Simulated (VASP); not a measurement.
## Geometry relaxation, with input and output: AlIn$_{3}$N$_{2}$ (part 1 of 3)

System: AlIn$_{3}$N$_{2}$ (6 atoms in the cell).
Method: Kohn-Sham DFT of a periodic cell, PBE, VASP PAW PBE potentials, recommended, no spin polarisation (VASP 6.6.1).

The structure was made by swapping elements on the sites of another compound; it need not be a known phase.

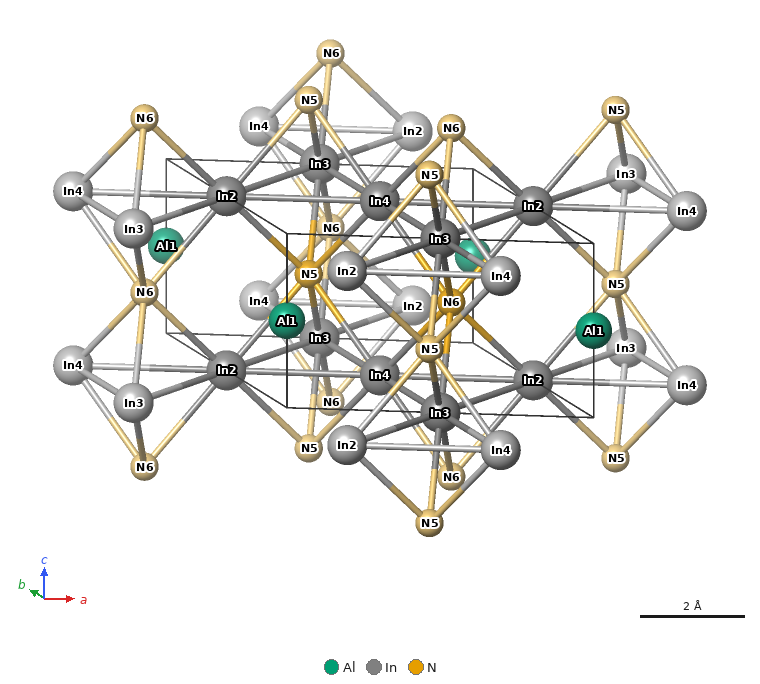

*The input geometry (ball-and-stick view of the cell of the calculation, seen slightly off an axis; neighbours outside the cell are drawn fainter; atoms are numbered from 1 in the order of the input). An atom can appear more than once, as a periodic image.*

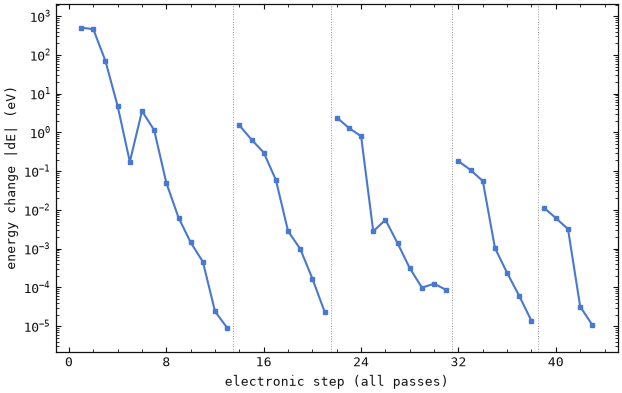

*Convergence of the self-consistent field: energy change |dE| against the electronic step. Each stretch between dotted lines is the SCF of one geometry step of a relaxation.*

The 5 ionic steps take 5 to 13 electronic steps each. The density is held fixed in the first few steps, and dE rises again when its update begins.

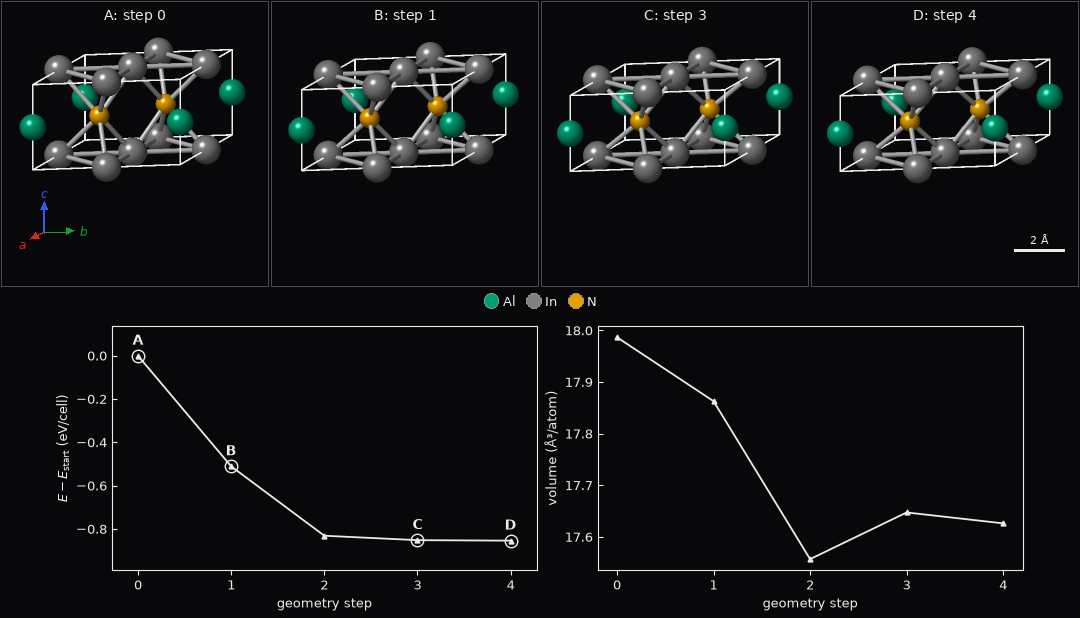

*Frames of the relaxation (ball-and-stick view of the cell of the calculation, seen slightly off an axis) above the curves, on which the letters mark them (steps are counted from 0).*

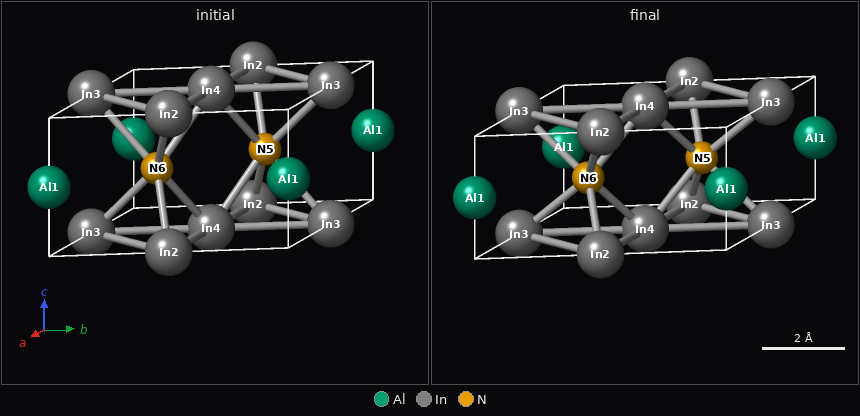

*Before (left) and after (right) the relaxation, at one scale (ball-and-stick view of the cell of the calculation, seen slightly off an axis).*

The atoms keep their places relative to the cell (all moves are under 0.005 Å). The volume changes by −2.0 %, with a = b 5.976 → 6.285 Å (+5.2 %), c 3.490 → 3.092 Å (−11.4 %). Among the contacts that change: In2–In3 2.988 → 3.142 Å, In2–N5 2.454 → 2.384 Å. Among the angles that change: In2–N6–In2 90.7° → 80.9°, In2–N6–In3 75.0° → 82.5°, In2–N6–In3 138.8° → 135.3°. The space group stays P6/mmm (No. 191). After 4 geometry steps the energy has fallen by 0.854 eV per cell of the calculation. All forces vanish by symmetry, so only the cell relaxes. (Atoms are counted from 1 in the order of the input.)

These pictures come from the run below.

INCAR
```
SYSTEM = AlIn3N2
PREC     = Normal         ! precision mode
ENCUT    = 520            ! plane-wave cutoff, eV
EDIFF    = 1E-4           ! SCF threshold, eV
ISMEAR   = 0              ! smearing method
SIGMA    = 0.15           ! smearing width, eV
LREAL    = .False.        ! projectors in reciprocal space
LASPH    = .True.         ! aspherical terms in the spheres
NELM     = 60             ! most SCF steps
ALGO     = Fast           ! electronic algorithm
ISIF     = 3              ! what is computed and relaxed
LWAVE    = .False.        ! write WAVECAR
LCHARG   = .False.        ! write CHGCAR
GGA      = PE             ! functional
IBRION   = 2              ! ionic algorithm
NSW      = 24             ! ionic steps
EDIFFG   = -0.08          ! ionic threshold
```

KPOINTS
```
regular mesh
0
Gamma
  3 3 4
  0 0 0
```

POSCAR
```
AlIn3N2
1.0
    5.9757458400      0.0000000000      0.0000000000
   -2.9878729200      5.1751477100      0.0000000000
    0.0000000000      0.0000000000      3.4897285100
Al In N
1 3 2
Direct
    0.0000000000      0.0000000000      0.5000000000
    0.0000000000      0.5000000000      0.0000000000
    0.5000000000      0.0000000000      0.0000000000
    0.5000000000      0.5000000000      0.0000000000
    0.3333333300      0.6666666700      0.5000000000
    0.6666666700      0.3333333300      0.5000000000
```

Launched with:
```bash
cat potpaw_PBE.64/Al/POTCAR potpaw_PBE.64/In_d/POTCAR potpaw_PBE.64/N/POTCAR > POTCAR
mpirun -np 1 vasp_std > vasp.out
```

OSZICAR
```
N       E                     dE             d eps       ncg     rms          rms(c)
DAV:   1     0.507782696130E+03    0.50778E+03   -0.25322E+04   558   0.217E+03
DAV:   2     0.464789404955E+02   -0.46130E+03   -0.45263E+03   572   0.505E+02
DAV:   3    -0.228270219010E+02   -0.69306E+02   -0.67410E+02   724   0.199E+02
DAV:   4    -0.276005931287E+02   -0.47736E+01   -0.46994E+01   695   0.496E+01
DAV:   5    -0.277756821653E+02   -0.17509E+00   -0.17500E+00   766   0.881E+00    0.139E+01
RMM:   6    -0.242025724977E+02    0.35731E+01   -0.24685E+01   626   0.207E+01    0.886E+00
RMM:   7    -0.230570157181E+02    0.11456E+01   -0.31781E+00   580   0.121E+01    0.365E+00
RMM:   8    -0.230070405037E+02    0.49975E-01   -0.61753E-01   624   0.436E+00    0.121E+00
RMM:   9    -0.230006908124E+02    0.63497E-02   -0.11703E-01   619   0.224E+00    0.236E-01
RMM:  10    -0.230021379007E+02   -0.14471E-02   -0.23402E-02   781   0.967E-01    0.232E-01
RMM:  11    -0.230025989233E+02   -0.46102E-03   -0.55350E-03   625   0.453E-01    0.819E-02
RMM:  12    -0.230026230111E+02   -0.24088E-04   -0.15302E-03   583   0.230E-01    0.472E-02
RMM:  13    -0.230026320639E+02   -0.90528E-05   -0.39148E-04   381   0.140E-01
   1 F= -.23002632E+02 E0= -.22968264E+02  d E =-.230026E+02
       N       E                     dE             d eps       ncg     rms          rms(c)
DAV:   1    -0.245238694921E+02   -0.15212E+01   -0.49220E+01   611   0.527E+01    0.600E+00
RMM:   2    -0.238718029032E+02    0.65207E+00   -0.20141E+00   608   0.131E+01    0.366E+00
RMM:   3    -0.235687461745E+02    0.30306E+00   -0.46358E-01   613   0.548E+00    0.158E+00
RMM:   4    -0.235092506563E+02    0.59496E-01   -0.22454E-01   625   0.340E+00    0.439E-01
RMM:   5    -0.235120848989E+02   -0.28342E-02   -0.41210E-02   648   0.192E+00    0.340E-01
RMM:   6    -0.235130733449E+02   -0.98845E-03   -0.13108E-02   715   0.900E-01    0.190E-01
RMM:   7    -0.235132419342E+02   -0.16859E-03   -0.22339E-03   640   0.368E-01    0.528E-02
RMM:   8    -0.235132182820E+02    0.23652E-04   -0.55894E-04   464   0.196E-01
   2 F= -.23513218E+02 E0= -.23488123E+02  d E =-.510586E+00
       N       E                     dE             d eps       ncg     rms          rms(c)
DAV:   1    -0.259350812972E+02   -0.24218E+01   -0.10754E+02   603   0.790E+01    0.923E+00
RMM:   2    -0.246275984847E+02    0.13075E+01   -0.40930E+00   600   0.190E+01    0.547E+00
RMM:   3    -0.238296334962E+02    0.79796E+00   -0.13311E+00   599   0.826E+00    0.127E+00
RMM:   4    -0.238268322161E+02    0.28013E-02   -0.36137E-01   657   0.496E+00    0.884E-01
RMM:   5    -0.238324151397E+02   -0.55829E-02   -0.78440E-02   660   0.247E+00    0.453E-01
RMM:   6    -0.238337917550E+02   -0.13766E-02   -0.16725E-02   716   0.102E+00    0.166E-01
RMM:   7    -0.238334779207E+02    0.31383E-03   -0.51071E-03   619   0.537E-01    0.201E-01
RMM:   8    -0.238335768327E+02   -0.98912E-04   -0.13684E-03   633   0.278E-01    0.219E-01
RMM:   9    -0.238337016387E+02   -0.12481E-03   -0.59812E-04   453   0.167E-01    0.151E-01
RMM:  10    -0.238336157664E+02    0.85872E-04   -0.19790E-04   382   0.115E-01
   3 F= -.23833616E+02 E0= -.23816846E+02  d E =-.830984E+00
       N       E                     dE             d eps       ncg     rms          rms(c)
DAV:   1    -0.240151376092E+02   -0.18144E+00   -0.72665E+00   729   0.227E+01    0.250E+00
RMM:   2    -0.239083408186E+02    0.10680E+00   -0.25957E-01   591   0.551E+00    0.144E+00
RMM:   3    -0.238527223175E+02    0.55619E-01   -0.11313E-01   599   0.227E+00    0.273E-01
RMM:   4    -0.238537564006E+02   -0.10341E-02   -0.26686E-02   709   0.133E+00    0.201E-01
RMM:   5    -0.238539927999E+02   -0.23640E-03   -0.47124E-03   643   0.565E-01    0.146E-01
RMM:   6    -0.238540528958E+02   -0.60096E-04   -0.10611E-03   536   0.286E-01    0.413E-02
RMM:   7    -0.238540392392E+02    0.13657E-04   -0.33343E-04   396   0.162E-01
   4 F= -.23854039E+02 E0= -.23838697E+02  d E =-.851407E+00
       N       E                     dE             d eps       ncg     rms          rms(c)
DAV:   1    -0.238655832955E+02   -0.11530E-01   -0.42105E-01   770   0.528E+00    0.605E-01
RMM:   2    -0.238593986997E+02    0.61846E-02   -0.14085E-02   591   0.127E+00    0.351E-01
RMM:   3    -0.238561946103E+02    0.32041E-02   -0.63455E-03   600   0.519E-01    0.714E-02
RMM:   4    -0.238562267251E+02   -0.32115E-04   -0.14828E-03   620   0.311E-01    0.467E-02
RMM:   5    -0.238562374355E+02   -0.10710E-04   -0.25409E-04   352   0.137E-01
   5 F= -.23856237E+02 E0= -.23840924E+02  d E =-.853605E+00
```

Parts of OUTCAR
```
SYSTEM = AlIn3N2
   PREC = Normal
   ENCUT = 520
   EDIFF = 1E-4
   ISMEAR = 0
   LREAL = .False.
   LASPH = .True.
   NELM = 60
   ISIF = 3
   GGA = PE
   IBRION = 2
   NSW = 24
   EDIFFG = -0.08

 ion  position               nearest neighbor table
   1  0.000  0.000  0.500-   3 3.46   3 3.46   3 3.46   3 3.46   2 3.46   4 3.46   2 3.46   2 3.46
                             4 3.46   2 3.46   4 3.46   4 3.46
   2  0.000  0.500  0.000-   5 2.45   6 2.45   5 2.45   6 2.45   4 2.99   4 2.99   3 2.99   3 2.99
                             1 3.46   1 3.46   1 3.46   1 3.46
   3  0.500  0.000  0.000-   5 2.45   6 2.45   5 2.45   6 2.45   2 2.99   4 2.99   4 2.99   2 2.99
                             1 3.46   1 3.46   1 3.46   1 3.46
   4  0.500  0.500  0.000-   5 2.45   6 2.45   5 2.45   6 2.45   2 2.99   2 2.99   3 2.99   3 2.99
                             1 3.46   1 3.46   1 3.46   1 3.46
   5  0.333  0.667  0.500-   2 2.45   2 2.45   3 2.45   3 2.45   4 2.45   4 2.45
   6  0.667  0.333  0.500-   2 2.45   2 2.45   3 2.45   3 2.45   4 2.45   4 2.45

  LATTYP: Found a hexagonal cell.
 ALAT       =     5.9757458400
 C/A-ratio  =     0.5839820842

  Lattice vectors:

 A1 = (   5.9757458400,   0.0000000000,   0.0000000000)
 A2 = (  -2.9878729200,   5.1751477100,   0.0000000000)
 A3 = (   0.0000000000,   0.0000000000,   3.4897285100)

Analysis of symmetry for initial positions (statically):
=====================================================================
 Subroutine PRICEL returns:
 Original cell was already a primitive cell.

 Routine SETGRP: Setting up the symmetry group for a
 hexagonal supercell.

 Subroutine GETGRP returns: Found 24 space group operations
 (whereof 24 operations were pure point group operations)
 out of a pool of 24 trial point group operations.

The static configuration has the point symmetry D_6h.

Analysis of symmetry for dynamics (positions and initial velocities):
=====================================================================
 Subroutine PRICEL returns:
 Original cell was already a primitive cell.

 Routine SETGRP: Setting up the symmetry group for a
 hexagonal supercell.

 Subroutine GETGRP returns: Found 24 space group operations
 (whereof 24 operations were pure point group operations)
 out of a pool of 24 trial point group operations.

The dynamic configuration has the point symmetry D_6h.

 Subroutine INISYM returns: Found 24 space group operations
 (whereof 24 operations are pure point group operations),
 and found     1 'primitive' translations

----------------------------------------------------------------------------------------

                                     Primitive cell

  volume of cell :     107.9211

  direct lattice vectors                    reciprocal lattice vectors
     5.975745840  0.000000000  0.000000000     0.167343128  0.096615600  0.000000000
    -2.987872920  5.175147710  0.000000000     0.000000000  0.193231200  0.000000000
     0.000000000  0.000000000  3.489728510     0.000000000  0.000000000  0.286555243

  length of vectors
     5.975745840  5.975745845  3.489728510     0.193231200  0.193231200  0.286555243

  position of ions in fractional coordinates (direct lattice)
     0.000000000  0.000000000  0.500000000
     1.000000000  0.500000000  0.000000000
     0.500000000  0.000000000  0.000000000
     0.500000000  0.500000000  0.000000000
     0.333333330  0.666666670  0.500000000
     0.666666670  0.333333330  0.500000000

  ion indices of the primitive-cell ions
   primitive index   ion index
                 1           1
                 2           2
                 3           3
                 4           4
                 5           5
                 6           6

----------------------------------------------------------------------------------------

 KPOINTS: regular mesh

Automatic generation of k-mesh.
 Grid dimensions read from file:
 generate k-points for:    3    3    4

 Generating k-lattice:
```

Time and hardware: the PBE cell relaxation behind this (6 atoms in its input) took 53 s of wall time on one MPI rank of Intel Xeon Platinum 8488C (Sapphire Rapids). The host was shared, so the time is rough.
